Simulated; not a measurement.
# SiC (F-43m): F_C, q = −1, part 2 of 2

How does the lattice of SiC (F-43m) respond to F_C at charge −1, and which states lie at the filling edge? The model is a cell of 54 host atoms with 1 C taken out and 1 F put in.

Plane-wave PAW DFT, r2SCAN; relaxation and single points of a defect supercell at fixed charge in a uniform background.

So far: Starting point; Geometry, r2SCAN.

## Step 3: Single point

Level of this step: plane-wave PAW DFT, r2SCAN; single point of a charged defect supercell on the structure relaxed with r2SCAN; PAW set soft_1.

This run also reports how far each state near the gap is spread.

Input file qm1.point/input.yaml:

```yaml
crystal:
  checkpoint: "../qm1.relax.run"
  host: checkpoint
total_charge: -1
basis:
  ecutwfc: 500
  xc_grid: 2
hamiltonian:
  xc: r2scan
  pseudopotentials: { kind: paw, paw: { folder: soft_1 } }
kpoints:
  mp_grid: { grid: [2, 2, 2], shift: [0.5, 0.5, 0.5] }
scf:
  occupations: { method: fixed }
  max_iter: 60
output:
  forces: true
  eigenvalues: true
  charged_corrections:
    epsilon: 7.06
    static_epsilon: 10.43
    defect_position: [0.416667, 0.416667, 0.416667]
  eigenstates: { localisation: true }
  populations: true
  band_densities: [{ bands: [v1, v1] }, { bands: [c1, c1] }]
  write_density: true
  write_potential: true
  volumetric_format: npy
checkpoint:
  read: "../qm1.relax.run"
  write: "../qm1.point.run"
  compress: false
  write_wavefunctions: false
  write_every: 100000
```

Command:

```bash
dft run input.yaml --threads 4 --pin off --max-ram 7536MiB --backend cpu --events-out ev --progress --plain --runs-dir out
```

Numbers of over 12 decimals in the logs are rounded to 6 here.

The program printed:

```text
[...]
crystal.checkpoint: the structure is that of <dir>, a `relax` run, at its step 14: its result, under r2scan at a charge of -1 e; 54 atoms read, 0 with a starting moment; crystal.structure_sha256 for this input is
[...]
Crystal: 54 atoms, lattice volume = 558.142 Å³
Basis set: ecut = 500 eV, 14163 PW (Γ), exchange–correlation on 144×144×144 points (8 copies of the dense FFT grid, shifted against one another)
Bands: 164, of which v1, the nominal top of the filled ones, is band 110 counted from 1 (109 counted from 0)
Symmetry: 1 space group operations
[...]
k-points: 4 of 8 (time reversal used)
[...]
SCF iter   1: F=—  HF=-24607.396359 eV  |F-HF|=—  |Δ(HF+E_count)|=         —  Δρ=2.03e-6  dr2=1.96e-8  dr2_τ=9.31e-10  ethr=2.81e-11  ⟨swp⟩=3.0  Hψ=1537  notcnv=0
[...]
SCF iter   2: F=-24607.396359 eV  HF=-24607.396359 eV  |F-HF|=3.14e-9  |Δ(HF+E_count)|=   5.38e-9  Δρ=1.27e-6  dr2=7.98e-9  dr2_τ=2.16e-10  ethr=8.89e-12  ⟨swp⟩=7.0  Hψ=3171  notcnv=0
SCF 1 converged in 2 iterations: F = -24607.396359 eV  dr2 = 7.98e-9
[...]
SCF converged after 2 iterations
Free energy (F): -24607.396359 eV
[...]
Internal energy: -24607.396359 eV  (E = F + TS)
E sigma→0 (E₀):  -24607.396359 eV
Fermi energy:    11.823642 eV
[...]
--- Forces (eV/Å), atoms counted from 1 ---
  atom   1  Si    -0.00022037    -0.00044814    -0.00027078
  atom   2  C     -0.00087096     0.00008387    -0.00069772
  [... 13 atoms left out ...]
  atom  16  C      0.00206337    -0.00167523     0.00029245
  [... 9 atoms left out ...]
  atom  26  C     -0.00053409    -0.00066306    -0.00019661
  atom  27  Si    -0.00288326    -0.00301589    -0.00299174
  atom  28  F     -0.00232418    -0.00079657     0.00369780
  atom  29  Si     0.00298754     0.00276454    -0.00208680
  atom  30  C      0.00108460     0.00120956     0.00201575
  [... 1 atom left out ...]
  atom  32  C      0.00020773    -0.00250878     0.00279223
  atom  33  Si     0.00333530    -0.00204902    -0.00120783
  [... 6 atoms left out ...]
  atom  40  C     -0.00077149     0.00122043     0.00034955
  [... 4 atoms left out ...]
  atom  45  Si    -0.00220279     0.00287929     0.00015012
  [... 9 atoms left out ...]
  max |Σ_I F_I| component: 5.62e-3 eV/Å
--- Charged-cell corrections in eV (Makov–Payne, q = -1.000 e, ε = 7.060 of the electrons, 10.430 with the ions) ---
[...]
E_corr1          = +0.357746  (monopole, q²α_M/2εL)
  F Makov-Payne    = n/a  (the rows are of the electrons' constant alone; dft place-levels tells what screens the charge)
[...]
--- Band table (eV) ---
[...]
[... further k-points left out ...]
--- Löwdin populations: 54 sites ---
  site symbol       q [e]
     0     Si      2.9715
     1      C      4.9862
  [... 13 atoms left out ...]
    15      C      4.9660
  [... 9 atoms left out ...]
    25      C      4.9366
    26     Si      3.2901
    27      F      7.4273
    28     Si      3.2825
    29      C      4.9356
  [... 1 atom left out ...]
    31      C      4.9972
    32     Si      2.8664
  [... 6 atoms left out ...]
    39      C      4.9661
  [... 4 atoms left out ...]
    44     Si      2.8658
  [... 9 atoms left out ...]
  spilling = 0.011174 (of n_electrons = 220.000000)
--- Band densities, each state counted as filled ---
  window                                       electrons  max residual (eV)  cut levels
  bands: [v1, v1]                               2.000000             2.1e-9           0
  bands: [c1, c1]                               2.000000             2.7e-5           0
```

Wall time 24 s (4 threads of Intel Xeon Platinum 8259CL at 2.50GHz (Skylake/Cascade Lake), shared host); peak memory 2.4 GiB.

States next to the filling edge at the first k-point, on the run's own zero (eigenstates.tsv). The participation number counts the atoms that a state is spread over, of 54; bands count from 0.

```tsv
spin	band	energy (eV)	occupation	participation	largest share on	share
both	104	8.609	2.00	37.0	C26	0.05
both	105	8.655	2.00	37.1	C50	0.05
both	106	9.098	2.00	33.3	C6	0.05
both	107	9.140	2.00	33.2	C30	0.05
both	108	9.600	2.00	12.1	Si29	0.17
both	109	11.824	2.00	36.9	Si33	0.07
both	110	12.110	0.00	45.4	Si3	0.05
both	111	12.341	0.00	27.1	Si27	0.12
both	112	12.444	0.00	47.1	Si3	0.04
both	113	12.771	0.00	32.2	Si27	0.10
both	114	12.916	0.00	46.4	Si25	0.04
```

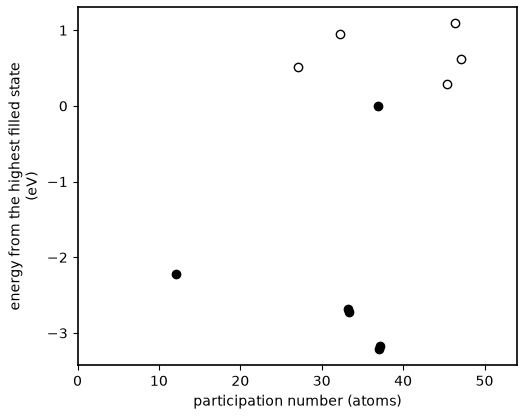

States next to the filling edge at the first k-point: energy against spread. Filled marks are occupied, open marks empty.

Under r2SCAN at the first k-point of a 2×2×2 shifted mesh, the highest filled state is spread over 37 of 54 atoms, and the lowest empty one, 0.29 eV above it, is spread over 45 of 54 atoms.

Valence electrons by atom (Löwdin), nearest atoms first, with the excess over far atoms of the same element, which can also hold differences between inequivalent host sites (the log counts sites from 0):

```tsv
atom	distance from the centre (Å)	electrons	excess
F28	0.84	7.427	-
Si27	1.89	3.290	0.319
Si29	1.89	3.282	0.311
Si33	2.18	2.866	-0.105
Si45	2.18	2.866	-0.106
C26	2.97	4.937	-0.048
C30	2.98	4.936	-0.050
C16	3.05	4.966	-0.019
```

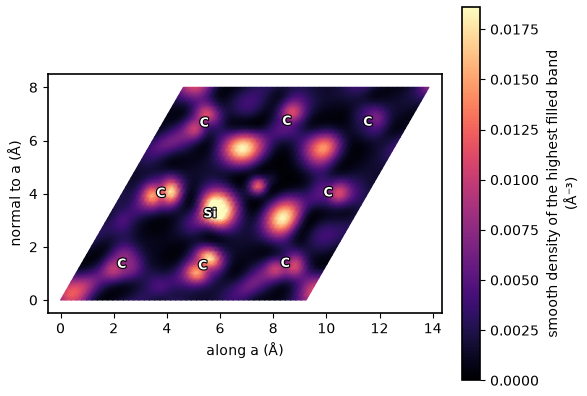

Smooth density of the highest filled band in the ab plane at fractional z = 0.417, through the centre, with atoms of C and Si within 0.45 Å of it.

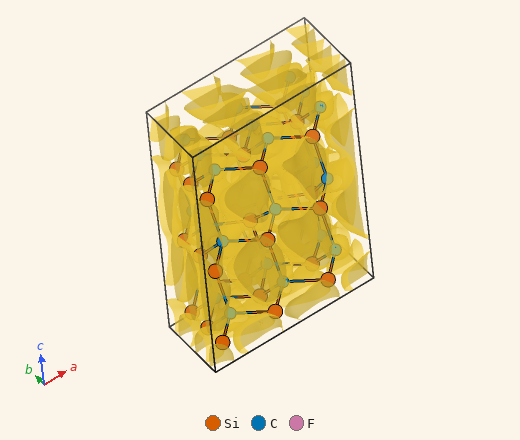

Surface of smooth density of the highest filled band = 0.0035 Å⁻³, which holds about 70 % of the integral of its size.

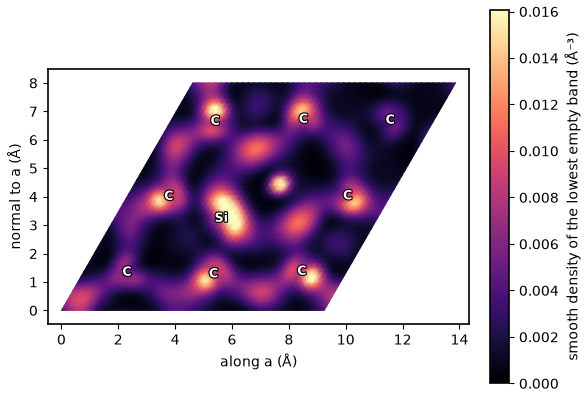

Smooth density of the lowest empty band in the ab plane at fractional z = 0.417, through the centre, with atoms of C and Si within 0.45 Å of it.

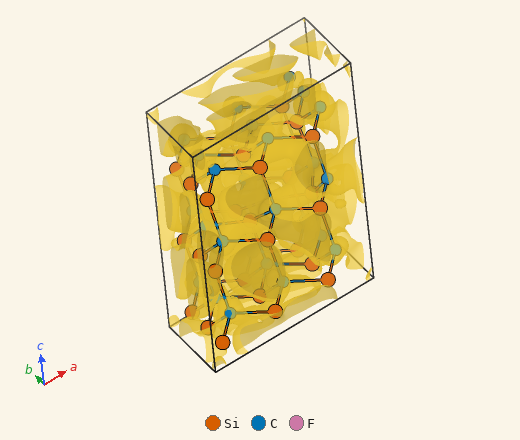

Surface of smooth density of the lowest empty band = 0.0035 Å⁻³, which holds about 70 % of the integral of its size.

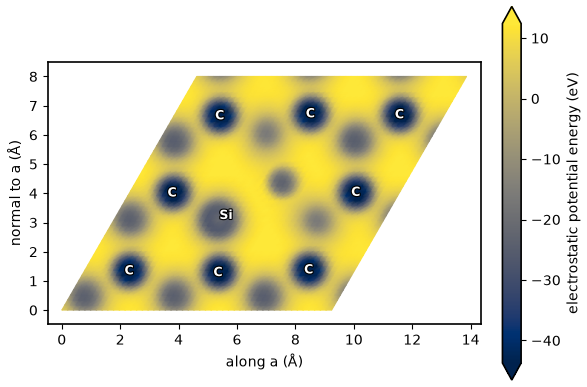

Electrostatic potential energy in the ab plane at fractional z = 0.417, through the centre, with atoms of C and Si within 0.45 Å of it. With pseudopotentials it is smooth inside the atoms' cores, unlike the true potential.

From the caveats of place-levels on the r2SCAN run of this state at a 2×2×2 shifted mesh, each cut to its opening words:

- charge −1: it parts from the run at its places by a charge that spreads by about 3 Å along one vector (1.3 Å or more is wide), by its potential at epsilon 7.06, taken for [...]
- charge −1: a band-filling correction moves a carrier to the host's band edge, which changes its energy by -0.990 eV
- charge −1: its alignment with the host at atomic sites is doubtful: the mean over the far sites moves by -0.0782 eV from their farther parts to their nearer, more than [...]

## Step 4: What came out

```json
{
 "charge": "−1",
 "total moment": "none, the run has no spin polarisation",
 "energy gained in the first finished relaxation of this state as set up": "4.98 eV, from the randomly displaced start",
 "largest displacement from the ideal sites": "0.85 Å",
 "neighbours of F28": "Si 1.81, Si 1.81, Si 2.53, Si 2.54, C 2.60, C 2.60, C 2.60, C 2.60 Å",
 "move of F28 off its site": "0.85 Å",
 "highest filled state at the first k-point": "spread over 37 of 54 atoms",
 "lowest empty state at the first k-point": "0.29 eV above it, spread over 45 of 54 atoms"
}
```

**Reading.** At charge −1 the cell relaxes by 4.98 eV from its start (a figure that depends in part on that start) in its first finished relaxation; after the last one (r2SCAN) atoms stand up to 0.85 Å from the ideal sites; at the first k-point the highest filled state is spread over 37 of 54 atoms and the lowest empty one lies 0.29 eV above it. place-levels (r2SCAN) holds charge −1 at 0 μB (lowest) and 2 μB (0.45 eV over the lowest), and puts (0/−1) at 1.78 eV (with band filling) above the valence top, with a gap of 1.71 eV. The energy fell by 4.983 eV from the randomly displaced start; against the sites as typed, F28 ends farthest off, by 0.85 Å, once the mean shift is taken out. F28 ends 0.84 Å from where it was put, so the defect's name tells the start alone. Against a neutral run at the same places, place-levels reads the difference in charge as wide (2.96 Å where it is widest against the cell, wide from 1.31 Å); the carrier so read can be that of either run. Under r2SCAN at a 2×2×2 shifted mesh, the place-levels run that reads this state adds a band-filling term of -0.99 eV, which it does where it finds carriers beyond a band edge of the host. Limits: r2SCAN makes the gap too small and tends to spread out bound carriers.

[Logs are printed without paths, hosts, clocks, repeated set-up lines and the standing remarks that a program may print on its own settings, such as how far it seeks lower states.]

[Hosts, paths, dates, database ids (printed as entryN), source tags and the programs' standing remarks are cut or masked in the printed files.]

[A defect's name tells the site on which it was built; relaxed atoms can leave that site.]

[For some hosts the program warned that the k-mesh of the response run may be too coarse for force constants and the static dielectric constant; such warnings are not shown here.]
